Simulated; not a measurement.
# CHBe (doublet): PBE, r2SCAN, PBE0, B3LYP over a scan of the angle Be2–C1–H3, 6-31G, part 2 of 3

Gaussian basis; 6-31G, all electrons in the functionals.

## 13. r2SCAN, 143.4°

The input, in.yaml:

```yaml
crystal:
  periodic: [false, false, false]
  atoms:
    - {symbol: C, position_ang: [-0.224160, 0.000000, 0.583825]}
    - {symbol: Be, position_ang: [0.285826, 0.000000, -0.958232]}
    - {symbol: H, position_ang: [0.115485, 0.000000, 1.610819]}
basis:
  gaussian: {orbitals: 6-31G}
magnetization: {spin_polarized: true, initial_magnetization: 1}
hamiltonian: {xc: {name: r2SCAN}}
```

Run with:

```sh
$ dft run in.yaml --threads 1 --pin off --events-out ev --progress --plain --max-ram 2393MiB
```

The program printed, cut to the lines that bear on the results:

```text
Functional definition: r2SCAN
  name "r2SCAN"
  cite "Furness, Kaplan, Ning, Perdew & Sun, J. Phys. Chem. Lett. 11, 8208 (2020) doi:10.1021/acs.jpclett.0c02405"
  cite "Furness, Kaplan, Ning, Perdew & Sun, J. Phys. Chem. Lett. 11, 9248 (2020) doi:10.1021/acs.jpclett.0c03077"
  parent r2scan
[...]
284 factors; integrals over basis functions are off by at most 2.6e-4 eV
[...]
mean field -1448.06680991 eV, -53.2154737292 hartree, gradient 1.3e-6 eV, S^2 1.699496; 11 other end points of the search recorded, 0 dependent functions left out
reference -1448.06681881 eV, -53.2154740562 hartree; 6, 5 occupied and 14, 15 virtual orbitals, 284 factors
Total energy: -1448.06681881 eV, -53.2154740562 hartree
```

Wall time 2.3 s (1 thread of AMD EPYC 9B45, shared host).

From the report: ⟨S²⟩ of the determinant 1.699 (pure doublet: 0.75). The determinant is far from a pure spin state, so its energy mixes those of several spin states (harmless only where they are near-degenerate, as at dissociation).

## 14. r2SCAN, 155.1°

The input, in.yaml:

```yaml
crystal:
  periodic: [false, false, false]
  atoms:
    - {symbol: C, position_ang: [-0.194453, 0.000000, 0.176581]}
    - {symbol: Be, position_ang: [0.155705, 0.000000, -1.409425]}
    - {symbol: H, position_ang: [0.038748, 0.000000, 1.232844]}
basis:
  gaussian: {orbitals: 6-31G}
magnetization: {spin_polarized: true, initial_magnetization: 1}
hamiltonian: {xc: {name: r2SCAN}}
output: {forces: true}
```

The command is unchanged.

The program printed:

```text
Functional definition: r2SCAN
  name "r2SCAN"
  cite "Furness, Kaplan, Ning, Perdew & Sun, J. Phys. Chem. Lett. 11, 8208 (2020) doi:10.1021/acs.jpclett.0c02405"
  cite "Furness, Kaplan, Ning, Perdew & Sun, J. Phys. Chem. Lett. 11, 9248 (2020) doi:10.1021/acs.jpclett.0c03077"
  parent r2scan
  parameter k0 = 0.174
  parameter k1 = 0.065
  parameter a1 = 4.9479
  exchange = r2scan_x(k0 = k0, k1 = k1, a1 = a1)
  correlation = r2scan_c
284 factors; integrals over basis functions are off by at most 2.5e-4 eV
mean field evaluation 1: about -1438.6565 eV, gradient 3.4e1 eV
mean field evaluation 2: about -1406.3269 eV, gradient 6.0e1 eV
mean field evaluation 4: about -1441.3034 eV, gradient 2.2e1 eV
mean field evaluation 8: about -1446.7190 eV, gradient 9.0e0 eV
mean field evaluation 16: about -1447.7997 eV, gradient 7.5e-3 eV
mean field evaluation 32: about -1448.0897 eV, gradient 9.0e-1 eV
mean field evaluation 64: about -1447.6611 eV, gradient 4.4e0 eV
mean field evaluation 96: about -1447.7244 eV, gradient 5.8e-2 eV
mean field evaluation 128: about -1447.1814 eV, gradient 5.0e0 eV
mean field -1448.10793700 eV, -53.2169851220 hartree, gradient 3.1e-6 eV, S^2 1.730451; 13 other end points of the search recorded, 0 dependent functions left out
the calculation of the forces begins
reference -1448.10794595 eV, -53.2169854509 hartree; 6, 5 occupied and 14, 15 virtual orbitals, 284 factors
Total energy: -1448.10794595 eV, -53.2169854509 hartree
Atom 0 at    -0.194453     0.000000     0.176581 Å, force     0.069768     0.000000     0.086997 eV/Å
Atom 1 at     0.155705     0.000000    -1.409425 Å, force    -0.002503    -0.000000    -0.400076 eV/Å
Atom 2 at     0.038748     0.000000     1.232844 Å, force    -0.067265     0.000000     0.313079 eV/Å
Dipole moment:    -0.020725     0.000000     0.137709 e Å
```

Wall time 2.5 s (1 thread of AMD EPYC 9B45, shared host).

From the report: ⟨S²⟩ of the determinant 1.730 (pure doublet: 0.75). The determinant is far from a pure spin state, so its energy mixes those of several spin states (harmless only where they are near-degenerate, as at dissociation).

## 15. r2SCAN, 180.0°

The input, in.yaml:

```yaml
crystal:
  periodic: [false, false, false]
  atoms:
    - {symbol: C, position_ang: [0.000000, 0.000000, 0.180833]}
    - {symbol: Be, position_ang: [0.000000, 0.000000, -1.443367]}
    - {symbol: H, position_ang: [0.000000, 0.000000, 1.262533]}
basis:
  gaussian: {orbitals: 6-31G}
magnetization: {spin_polarized: true, initial_magnetization: 1}
hamiltonian: {xc: {name: r2SCAN}}
```

The command is unchanged.

The program printed, cut to the lines that bear on the results:

```text
Functional definition: r2SCAN
  name "r2SCAN"
  cite "Furness, Kaplan, Ning, Perdew & Sun, J. Phys. Chem. Lett. 11, 8208 (2020) doi:10.1021/acs.jpclett.0c02405"
  cite "Furness, Kaplan, Ning, Perdew & Sun, J. Phys. Chem. Lett. 11, 9248 (2020) doi:10.1021/acs.jpclett.0c03077"
  parent r2scan
[...]
284 factors; integrals over basis functions are off by at most 2.3e-4 eV
[...]
mean field -1448.13550264 eV, -53.2179981404 hartree, gradient 1.4e-5 eV, S^2 1.758927; 6 other end points of the search recorded, 0 dependent functions left out
reference -1448.13551161 eV, -53.2179984703 hartree; 6, 5 occupied and 14, 15 virtual orbitals, 284 factors
Total energy: -1448.13551161 eV, -53.2179984703 hartree
```

Run time: 1.2 s. Hardware: 1 thread of AMD EPYC 9B45, shared host.

From the report: ⟨S²⟩ of the determinant 1.759 (pure doublet: 0.75). The determinant is far from a pure spin state, so its energy mixes those of several spin states (harmless only where they are near-degenerate, as at dissociation).

## 16. PBE0, 70.1°

The input, in.yaml:

```yaml
crystal:
  periodic: [false, false, false]
  atoms:
    - {symbol: C, position_ang: [-0.584438, 0.000000, 0.353146]}
    - {symbol: Be, position_ang: [0.745216, 0.000000, -0.579618]}
    - {symbol: H, position_ang: [0.301097, 0.000000, 0.974356]}
basis:
  gaussian: {orbitals: 6-31G}
magnetization: {spin_polarized: true, initial_magnetization: 1}
hamiltonian: {xc: {name: PBE0}}
output: {orbitals: {seedname: orbitals}}
```

Same command.

The program printed, cut to the lines that bear on the results:

```text
Functional definition: PBE0
  name "PBE0"
  cite "Adamo & Barone, J. Chem. Phys. 110, 6158 (1999) doi:10.1063/1.478522"
  cite "Perdew, Burke & Ernzerhof, Phys. Rev. Lett. 77, 3865 (1996) doi:10.1103/PhysRevLett.77.3865"
  parent pbe
[...]
284 factors; integrals over basis functions are off by at most 2.7e-4 eV
[...]
mean field -1445.58912609 eV, -53.1244205282 hartree, gradient 1.3e-5 eV, S^2 1.457740; 2 other end points of the search recorded, 0 dependent functions left out
reference -1445.58914611 eV, -53.1244212641 hartree; 6, 5 occupied and 14, 15 virtual orbitals, 284 factors
Total energy: -1445.58914611 eV, -53.1244212641 hartree
```

It took 0.39 s on 1 thread of AMD EPYC 9B45, shared host.

From the report: ⟨S²⟩ of the determinant 1.458 (pure doublet: 0.75). The determinant is far from a pure spin state, so its energy mixes those of several spin states (harmless only where they are near-degenerate, as at dissociation).

## 17. PBE0, 90.5°

The input, in.yaml:

```yaml
crystal:
  periodic: [false, false, false]
  atoms:
    - {symbol: C, position_ang: [-0.502598, 0.000000, 0.436711]}
    - {symbol: Be, position_ang: [0.640862, 0.000000, -0.716773]}
    - {symbol: H, position_ang: [0.258934, 0.000000, 1.204918]}
basis:
  gaussian: {orbitals: 6-31G}
magnetization: {spin_polarized: true, initial_magnetization: 1}
hamiltonian: {xc: {name: PBE0}}
output: {orbitals: {seedname: orbitals}}
```

Same command.

The program printed, cut to the lines that bear on the results:

```text
Functional definition: PBE0
  name "PBE0"
  cite "Adamo & Barone, J. Chem. Phys. 110, 6158 (1999) doi:10.1063/1.478522"
  cite "Perdew, Burke & Ernzerhof, Phys. Rev. Lett. 77, 3865 (1996) doi:10.1103/PhysRevLett.77.3865"
  parent pbe
[...]
284 factors; integrals over basis functions are off by at most 2.8e-4 eV
[...]
mean field -1446.13236398 eV, -53.1443841524 hartree, gradient 6.4e-6 eV, S^2 1.508557; 1 other end points of the search recorded, 0 dependent functions left out
reference -1446.13238369 eV, -53.1443848770 hartree; 6, 5 occupied and 14, 15 virtual orbitals, 284 factors
Total energy: -1446.13238369 eV, -53.1443848770 hartree
```

It took 0.36 s on 1 thread of AMD EPYC 9B45, shared host.

From the report: ⟨S²⟩ of the determinant 1.509 (pure doublet: 0.75). The determinant is far from a pure spin state, so its energy mixes those of several spin states (harmless only where they are near-degenerate, as at dissociation).

## 18. PBE0, 105.5°

The input, in.yaml:

```yaml
crystal:
  periodic: [false, false, false]
  atoms:
    - {symbol: C, position_ang: [-0.432121, 0.000000, 0.489481]}
    - {symbol: Be, position_ang: [0.550997, 0.000000, -0.803385]}
    - {symbol: H, position_ang: [0.222625, 0.000000, 1.350517]}
basis:
  gaussian: {orbitals: 6-31G}
magnetization: {spin_polarized: true, initial_magnetization: 1}
hamiltonian: {xc: {name: PBE0}}
output: {forces: true, orbitals: {seedname: orbitals}}
```

Same command.

The program printed:

```text
Functional definition: PBE0
  name "PBE0"
  cite "Adamo & Barone, J. Chem. Phys. 110, 6158 (1999) doi:10.1063/1.478522"
  cite "Perdew, Burke & Ernzerhof, Phys. Rev. Lett. 77, 3865 (1996) doi:10.1103/PhysRevLett.77.3865"
  parent pbe
  parameter a = 0.25
  parameter kappa = 0.804
  parameter beta = 0.06672455060314922
  exchange = (1 - a)*pbe_x(kappa = kappa, mu = beta*pi^2/3) + a*exact_x
  correlation = pbe_c(beta = beta)
284 factors; integrals over basis functions are off by at most 2.7e-4 eV
mean field evaluation 1: about -1438.8129 eV, gradient 3.0e1 eV
mean field evaluation 2: about -1404.5848 eV, gradient 6.2e1 eV
mean field evaluation 4: about -1445.3151 eV, gradient 8.1e0 eV
mean field evaluation 8: about -1445.8347 eV, gradient 1.0e0 eV
mean field evaluation 16: about -1446.4424 eV, gradient 2.1e-3 eV
mean field evaluation 32: about -1446.1042 eV, gradient 8.7e-6 eV
mean field -1446.44240638 eV, -53.1557780006 hartree, gradient 1.7e-5 eV, S^2 1.563313; 2 other end points of the search recorded, 0 dependent functions left out
the calculation of the forces begins
reference -1446.44242596 eV, -53.1557787203 hartree; 6, 5 occupied and 14, 15 virtual orbitals, 284 factors
Total energy: -1446.44242596 eV, -53.1557787203 hartree
Atom 0 at    -0.432121     0.000000     0.489481 Å, force     0.024963     0.000000    -0.355440 eV/Å
Atom 1 at     0.550997     0.000000    -0.803385 Å, force     0.051666    -0.000000    -1.113052 eV/Å
Atom 2 at     0.222625     0.000000     1.350517 Å, force    -0.076628    -0.000000     1.468492 eV/Å
Dipole moment:     0.123858     0.000000    -0.062944 e Å
```

Wall time 0.45 s (1 thread of AMD EPYC 9B45, shared host).

From the report: ⟨S²⟩ of the determinant 1.563 (pure doublet: 0.75). The determinant is far from a pure spin state, so its energy mixes those of several spin states (harmless only where they are near-degenerate, as at dissociation).

## 19. PBE0, 120.3°

The input, in.yaml:

```yaml
crystal:
  periodic: [false, false, false]
  atoms:
    - {symbol: C, position_ang: [-0.355332, 0.000000, 0.533344]}
    - {symbol: Be, position_ang: [0.453083, 0.000000, -0.875376]}
    - {symbol: H, position_ang: [0.183064, 0.000000, 1.471536]}
basis:
  gaussian: {orbitals: 6-31G}
magnetization: {spin_polarized: true, initial_magnetization: 1}
hamiltonian: {xc: {name: PBE0}}
output: {orbitals: {seedname: orbitals}}
```

The command is unchanged.

The program printed, cut to the lines that bear on the results:

```text
Functional definition: PBE0
  name "PBE0"
  cite "Adamo & Barone, J. Chem. Phys. 110, 6158 (1999) doi:10.1063/1.478522"
  cite "Perdew, Burke & Ernzerhof, Phys. Rev. Lett. 77, 3865 (1996) doi:10.1103/PhysRevLett.77.3865"
  parent pbe
[...]
284 factors; integrals over basis functions are off by at most 2.7e-4 eV
[...]
mean field -1446.66553425 eV, -53.1639777986 hartree, gradient 9.5e-6 eV, S^2 1.619058; 2 other end points of the search recorded, 0 dependent functions left out
reference -1446.66555350 eV, -53.1639785060 hartree; 6, 5 occupied and 14, 15 virtual orbitals, 284 factors
Total energy: -1446.66555350 eV, -53.1639785060 hartree
```

Run time: 0.39 s. Hardware: 1 thread of AMD EPYC 9B45, shared host.

From the report: ⟨S²⟩ of the determinant 1.619 (pure doublet: 0.75). The determinant is far from a pure spin state, so its energy mixes those of several spin states (harmless only where they are near-degenerate, as at dissociation).

Orbitals, density, ELF and potential are computed afterwards from the orbital file.

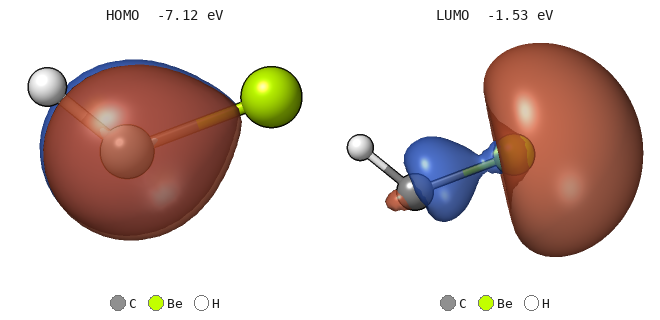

PBE0/6-31G orbitals (alpha spin) near the gap, drawn at the value that encloses 70 % of each; the two colours are the two signs.

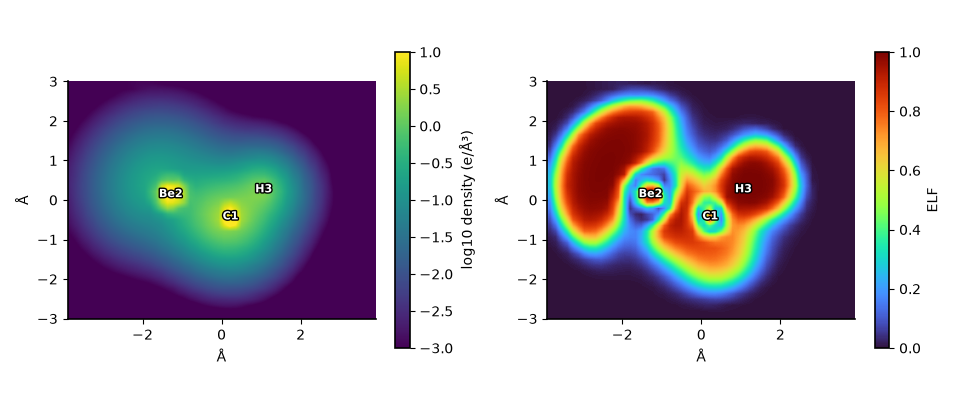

Density (left) and ELF (right) in a plane through or near 3 of the atoms.

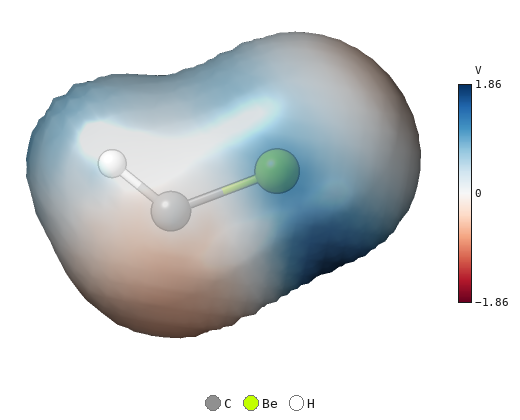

The potential that a unit positive charge feels on the 0.002 e/bohr³ surface, from -0.70 V near C1 to 1.86 V near Be2.

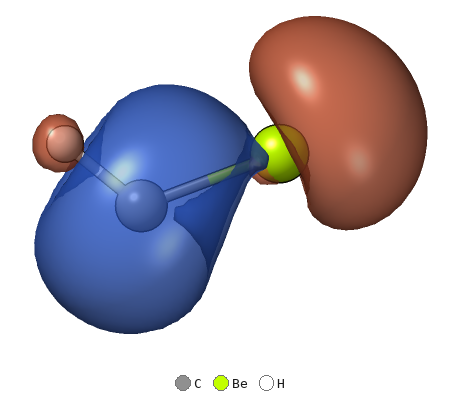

Spin density at ±0.04 e/Å³ (alpha excess blue, beta excess red).

## 20. PBE0, 143.4°

The input, in.yaml:

```yaml
crystal:
  periodic: [false, false, false]
  atoms:
    - {symbol: C, position_ang: [-0.224160, 0.000000, 0.583825]}
    - {symbol: Be, position_ang: [0.285826, 0.000000, -0.958232]}
    - {symbol: H, position_ang: [0.115485, 0.000000, 1.610819]}
basis:
  gaussian: {orbitals: 6-31G}
magnetization: {spin_polarized: true, initial_magnetization: 1}
hamiltonian: {xc: {name: PBE0}}
output: {orbitals: {seedname: orbitals}}
```

Launched as before.

The program printed, cut to the lines that bear on the results:

```text
Functional definition: PBE0
  name "PBE0"
  cite "Adamo & Barone, J. Chem. Phys. 110, 6158 (1999) doi:10.1063/1.478522"
  cite "Perdew, Burke & Ernzerhof, Phys. Rev. Lett. 77, 3865 (1996) doi:10.1103/PhysRevLett.77.3865"
  parent pbe
[...]
284 factors; integrals over basis functions are off by at most 2.6e-4 eV
[...]
mean field -1446.86205373 eV, -53.1711997564 hartree, gradient 1.2e-5 eV, S^2 1.698086; 5 other end points of the search recorded, 0 dependent functions left out
reference -1446.86207268 eV, -53.1712004526 hartree; 6, 5 occupied and 14, 15 virtual orbitals, 284 factors
Total energy: -1446.86207268 eV, -53.1712004526 hartree
```

Wall time 0.42 s (1 thread of AMD EPYC 9B45, shared host).

From the report: ⟨S²⟩ of the determinant 1.698 (pure doublet: 0.75). The determinant is far from a pure spin state, so its energy mixes those of several spin states (harmless only where they are near-degenerate, as at dissociation).

## 21. PBE0, 155.1°

The input, in.yaml:

```yaml
crystal:
  periodic: [false, false, false]
  atoms:
    - {symbol: C, position_ang: [-0.194453, 0.000000, 0.176581]}
    - {symbol: Be, position_ang: [0.155705, 0.000000, -1.409425]}
    - {symbol: H, position_ang: [0.038748, 0.000000, 1.232844]}
basis:
  gaussian: {orbitals: 6-31G}
magnetization: {spin_polarized: true, initial_magnetization: 1}
hamiltonian: {xc: {name: PBE0}}
output: {forces: true, orbitals: {seedname: orbitals}}
```

The command is unchanged.

The program printed:

```text
Functional definition: PBE0
  name "PBE0"
  cite "Adamo & Barone, J. Chem. Phys. 110, 6158 (1999) doi:10.1063/1.478522"
  cite "Perdew, Burke & Ernzerhof, Phys. Rev. Lett. 77, 3865 (1996) doi:10.1103/PhysRevLett.77.3865"
  parent pbe
  parameter a = 0.25
  parameter kappa = 0.804
  parameter beta = 0.06672455060314922
  exchange = (1 - a)*pbe_x(kappa = kappa, mu = beta*pi^2/3) + a*exact_x
  correlation = pbe_c(beta = beta)
284 factors; integrals over basis functions are off by at most 2.5e-4 eV
mean field evaluation 1: about -1438.9092 eV, gradient 3.1e1 eV
mean field evaluation 2: about -1414.4296 eV, gradient 5.3e1 eV
mean field evaluation 4: about -1445.0705 eV, gradient 1.0e1 eV
mean field evaluation 8: about -1445.8688 eV, gradient 2.0e0 eV
mean field evaluation 16: about -1446.9096 eV, gradient 6.4e-3 eV
mean field evaluation 32: about -1446.4521 eV, gradient 3.7e-4 eV
mean field -1446.90960230 eV, -53.1729471339 hartree, gradient 2.4e-5 eV, S^2 1.728370; 8 other end points of the search recorded, 0 dependent functions left out
the calculation of the forces begins
reference -1446.90962103 eV, -53.1729478222 hartree; 6, 5 occupied and 14, 15 virtual orbitals, 284 factors
Total energy: -1446.90962103 eV, -53.1729478222 hartree
Atom 0 at    -0.194453     0.000000     0.176581 Å, force     0.144662    -0.000000     0.008501 eV/Å
Atom 1 at     0.155705     0.000000    -1.409425 Å, force    -0.044357     0.000000    -0.287479 eV/Å
Atom 2 at     0.038748     0.000000     1.232844 Å, force    -0.100305     0.000000     0.278977 eV/Å
Dipole moment:    -0.012784     0.000000     0.143245 e Å
```

It took 0.69 s on 1 thread of AMD EPYC 9B45, shared host.

From the report: ⟨S²⟩ of the determinant 1.728 (pure doublet: 0.75). The determinant is far from a pure spin state, so its energy mixes those of several spin states (harmless only where they are near-degenerate, as at dissociation).

## 22. PBE0, 180.0°

The input, in.yaml:

```yaml
crystal:
  periodic: [false, false, false]
  atoms:
    - {symbol: C, position_ang: [0.000000, 0.000000, 0.180833]}
    - {symbol: Be, position_ang: [0.000000, 0.000000, -1.443367]}
    - {symbol: H, position_ang: [0.000000, 0.000000, 1.262533]}
basis:
  gaussian: {orbitals: 6-31G}
magnetization: {spin_polarized: true, initial_magnetization: 1}
hamiltonian: {xc: {name: PBE0}}
output: {orbitals: {seedname: orbitals}}
```

The command is unchanged.

The program printed, cut to the lines that bear on the results:

```text
Functional definition: PBE0
  name "PBE0"
  cite "Adamo & Barone, J. Chem. Phys. 110, 6158 (1999) doi:10.1063/1.478522"
  cite "Perdew, Burke & Ernzerhof, Phys. Rev. Lett. 77, 3865 (1996) doi:10.1103/PhysRevLett.77.3865"
  parent pbe
[...]
284 factors; integrals over basis functions are off by at most 2.3e-4 eV
[...]
mean field -1446.94337345 eV, -53.1741882009 hartree, gradient 9.2e-6 eV, S^2 1.756118; 5 other end points of the search recorded, 0 dependent functions left out
reference -1446.94339235 eV, -53.1741888953 hartree; 6, 5 occupied and 14, 15 virtual orbitals, 284 factors
Total energy: -1446.94339235 eV, -53.1741888953 hartree
```

Wall time 0.66 s (1 thread of AMD EPYC 9B45, shared host).

From the report: ⟨S²⟩ of the determinant 1.756 (pure doublet: 0.75). The determinant is far from a pure spin state, so its energy mixes those of several spin states (harmless only where they are near-degenerate, as at dissociation).

(Continued in part 3 of 3.)
